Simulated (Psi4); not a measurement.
# C3H8 (propane) at revPBE/def2-SVP

Aim: the vertical ionisation energy of C3H8 (propane) at revPBE/def2-SVP, from 2 runs. 

Program for the calculation: Psi4 1.11.

1 further run of the same task is left out (set aside as unsound or not needed).

**What was measured.**

NIST CCCBDB quotes, for the gas: dipole moment 0.08 D.

How close the calculation comes is told below.

## (1) The structure to begin with

C3H8 has 11 atoms, charge 0, and is taken as a singlet. SMILES: `CCC`. The shape is that of a PBE0-D4/def2-TZVP optimisation.

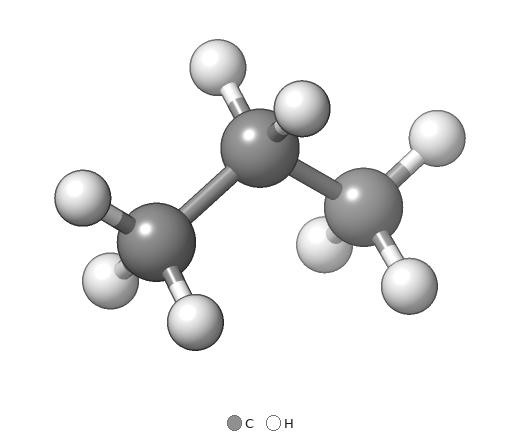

Viewed from a chosen angle; carbon grey, hydrogen white.

## (2) Energy and gradient at revPBE/def2-SVP

Input file calc.dat:

```
memory 1600 mb

molecule {
  0 1
  C     -0.832500     0.724300    -0.658500
  C     -0.124000     0.185100     0.572600
  C      0.924300    -0.861400     0.234500
  H     -1.340400    -0.077400    -1.202300
  H     -0.122300     1.189000    -1.348600
  H     -1.581700     1.475200    -0.396800
  H      0.347000     1.012100     1.114700
  H     -0.861000    -0.244700     1.259400
  H      1.423000    -1.237800     1.130800
  H      1.692700    -0.448800    -0.425700
  H      0.475000    -1.715700    -0.280200
  symmetry c1
  no_reorient
  no_com
}

set reference rks
set puream true
set e_convergence 1e-09
set d_convergence 1e-08
set scf_type pk
set dft_radial_points 99
set dft_spherical_points 590

result, w = gradient('revpbe/def2-SVP', return_wfn=True)
oeprop(w, 'LOWDIN_CHARGES', 'MAYER_INDICES', 'WIBERG_LOWDIN_INDICES')
print_variables()
```

On the command line:

```bash
$ psi4 -n 1 calc.dat calc.out
```

calc.out:

```text
[...]
  Running in c1 symmetry.
[...]
  Nuclear repulsion =   82.789000547304880
[...]
  Multiplicity = 1
[...]
  Nalpha       = 13
  Nbeta        = 13
[...]
    Number of basis functions: 82
[...]
   @RKS iter   1:  -118.50857122783054   -3.91499e-02   1.14870e-02 ADIIS/DIIS
[...]
   @RKS iter  10:  -119.01125556532673   -2.44427e-12   8.43865e-09 DIIS
[...]
    Orbital Energies [Eh]
    ---------------------
    Doubly Occupied:
       1A     -9.898455     2A     -9.891845     3A     -9.891828
       4A     -0.701452     5A     -0.605340     6A     -0.515527
       7A     -0.404323     8A     -0.386183     9A     -0.350186
      10A     -0.330725    11A     -0.293730    12A     -0.291317
      13A     -0.280032
[...]
  @RKS Final Energy:  -119.01125556532673
   => Energetics <=
    Nuclear Repulsion Energy =             82.7890005473048802
    One-Electron Energy =                -322.0461088870049480
    Two-Electron Energy =                 139.4616865225198410
    DFT Exchange-Correlation Energy =     -19.2158337481465047
    Empirical Dispersion Energy =           0.0000000000000000
    VV10 Nonlocal Energy =                  0.0000000000000000
    Total Energy =                       -119.0112555653267350
[...]
 Multipole Moments:
 ------------------------------------------------------------------------------------
     Multipole            Electronic (a.u.)      Nuclear  (a.u.)        Total (a.u.)
 ------------------------------------------------------------------------------------
 L = 1.  Multiply by 2.5417464519 to convert [e a0] to [Debye]
 Dipole X            :          0.2994772           -0.3040569           -0.0045797
 Dipole Y            :         -0.4465353            0.4533453            0.0068100
 Dipole Z            :         -1.3828925            1.4038775            0.0209850
 Magnitude           :                                                    0.0225326
[...]
  -Total Gradient:
     Atom            X                  Y                   Z
    ------   -----------------  -----------------  -----------------
       1       -0.000369990064    -0.000029893535    -0.002777308896
       2       -0.000851036005     0.001250009857     0.003827534382
       3        0.001357612301    -0.001500602286    -0.001901784140
       4        0.005535731912     0.007615968956     0.006068361575
       5       -0.006576944247    -0.004993407636     0.007498307952
       6        0.007947991923    -0.007867641222    -0.001976338542
       7       -0.004483599715    -0.008432827913    -0.006139934477
       8        0.007469620106     0.003998734945    -0.007582916534
       9       -0.005585100278     0.004352107767    -0.008838997395
      10       -0.008269062352    -0.003481042426     0.006640506511
      11        0.003824750237     0.009088631412     0.005182687221
[...]
```

It took 21 s on 1 thread of Intel Xeon Platinum 8559C (Emerald Rapids), shared host; peak memory 0.99 GiB.

## (3) The doublet cation

Input file calc.dat:

```
memory 1.6 GB

molecule {
  1 2
  C     -0.832500     0.724300    -0.658500
  C     -0.124000     0.185100     0.572600
  C      0.924300    -0.861400     0.234500
  H     -1.340400    -0.077400    -1.202300
  H     -0.122300     1.189000    -1.348600
  H     -1.581700     1.475200    -0.396800
  H      0.347000     1.012100     1.114700
  H     -0.861000    -0.244700     1.259400
  H      1.423000    -1.237800     1.130800
  H      1.692700    -0.448800    -0.425700
  H      0.475000    -1.715700    -0.280200
  units angstrom
  symmetry c1
  no_reorient
  no_com
}

set {
  basis def2-SVP
  reference uks
  puream true
  e_convergence 1e-09
  d_convergence 1e-08
  scf_type pk
  dft_radial_points 99
  dft_spherical_points 590
  maxiter 200
}

e, wfn = gradient("revpbe", return_wfn=True)
oeprop(wfn, "LOWDIN_CHARGES", "QUADRUPOLE", "DIPOLE", title="REVPBE")
```

On the command line:

```bash
$ psi4 -n 1 calc.dat calc.out
```

calc.out:

```text
[...]
  Running in c1 symmetry.
[...]
  Nuclear repulsion =   82.789000547304880
[...]
  Multiplicity = 2
[...]
  Nalpha       = 13
  Nbeta        = 12
[...]
    Number of basis functions: 82
[...]
   @UKS iter   1:  -118.29643729302052    1.72984e-01   9.17280e-03 DIIS/ADIIS
[...]
   @UKS iter  18:  -118.60600302986909   -7.43228e-12   6.71297e-09 DIIS
[...]
   @S^2 Observed:                7.513206255E-01
[...]
    Orbital Energies [Eh]
    ---------------------
    Alpha Occupied:
       1A    -10.183773     2A    -10.144520     3A    -10.144493
       4A     -0.971727     5A     -0.858753     6A     -0.788276
       7A     -0.684176     8A     -0.632036     9A     -0.605052
      10A     -0.591195    11A     -0.558819    12A     -0.550210
      13A     -0.536610
    Alpha Virtual:
      14A     -0.164919    15A     -0.133613    16A     -0.119651
      17A     -0.108067    18A     -0.082685    19A     -0.079742
      20A     -0.068447    21A     -0.060250    22A     -0.053695
      23A     -0.018038    24A      0.134940    25A      0.142732
[...]
  @UKS Final Energy:  -118.60600302986909
   => Energetics <=
    Nuclear Repulsion Energy =             82.7890005473048802
    One-Electron Energy =                -315.3319714915775194
    Two-Electron Energy =                 132.8012875509856201
    DFT Exchange-Correlation Energy =     -18.8643196365820707
    Empirical Dispersion Energy =           0.0000000000000000
    VV10 Nonlocal Energy =                  0.0000000000000000
    Total Energy =                       -118.6060030298690862
[...]
  -Total Gradient:
     Atom            X                  Y                   Z
    ------   -----------------  -----------------  -----------------
       1        0.004034505209    -0.010216656226    -0.054093450080
       2       -0.020325871671     0.030300861482     0.093737686579
       3        0.017853661222    -0.022517203807    -0.047113487103
       4        0.004700012493     0.014446968134     0.019939766679
       5       -0.011866976027    -0.002624389731     0.021847075273
       6        0.007158612733    -0.007024586212    -0.002059725921
       7       -0.003570075619    -0.021255163651    -0.030872974289
       8        0.017490978812     0.000502562522    -0.033357504676
       9       -0.004928146945     0.003714493737    -0.008130497572
      10       -0.013543772522    -0.001181763173     0.021020978041
      11        0.002997065687     0.015854885813     0.019082160802
[...]
 Multipole Moments:
 ------------------------------------------------------------------------------------
     Multipole            Electronic (a.u.)      Nuclear  (a.u.)        Total (a.u.)
 ------------------------------------------------------------------------------------
 L = 1.  Multiply by 2.5417464519 to convert [e a0] to [Debye]
 Dipole X            :          0.2756786           -0.3040569           -0.0283784
 Dipole Y            :         -0.4109514            0.4533453            0.0423939
 Dipole Z            :         -1.2723188            1.4038775            0.1315587
 Magnitude           :                                                    0.1411038
 L = 2.  Multiply by 1.3450342976 to convert [e a0^2] to [Debye ang]
 Quadrupole XX       :        -80.5102071           70.2339106          -10.2762965
 Quadrupole XY       :         47.7388156          -48.8588871           -1.1200715
[...]
```

It took 44 s on 1 thread of Intel Xeon Platinum 8559C (Emerald Rapids), shared host; peak memory 0.99 GiB.

## (4) Summary of results

At revPBE/def2-SVP:

| quantity | value |
| --- | --- |
| singlet C3H8: total energy | -119.01126 Eh |
| singlet C3H8: dipole moment | 0.06 D |
| singlet C3H8: HOMO energy | -7.62 eV |
| singlet C3H8: LUMO energy | 1.18 eV |
| singlet C3H8: HOMO–LUMO gap | 8.80 eV |
| singlet C3H8: largest force on an atom | 0.585 eV/Å |
| doublet cation: total energy | -118.60600 Eh |
| doublet cation: HOMO energy (highest over α and β) | -14.55 eV |
| doublet cation: LUMO energy (lowest over α and β) | -14.43 eV |
| doublet cation: ⟨S²⟩ | 0.751 |
| doublet cation: largest force on an atom | 5.172 eV/Å |
| vertical ionisation energy (to the doublet cation) | 11.027 eV |

**Reading.** The vertical ionisation energy comes to 11.03 eV (1064 kJ/mol). The largest force (singlet C3H8) is 0.58 eV/Å: the shape isn't a stationary point for this species at this level. −ε(HOMO) before ionisation, 7.62 eV, is 3.41 eV below this ionisation energy. At revPBE/def2-SVP: Experiment gives 0.08 D for the dipole moment (NIST CCCBDB), so the computed value is 0.02 D (28 %) too low.
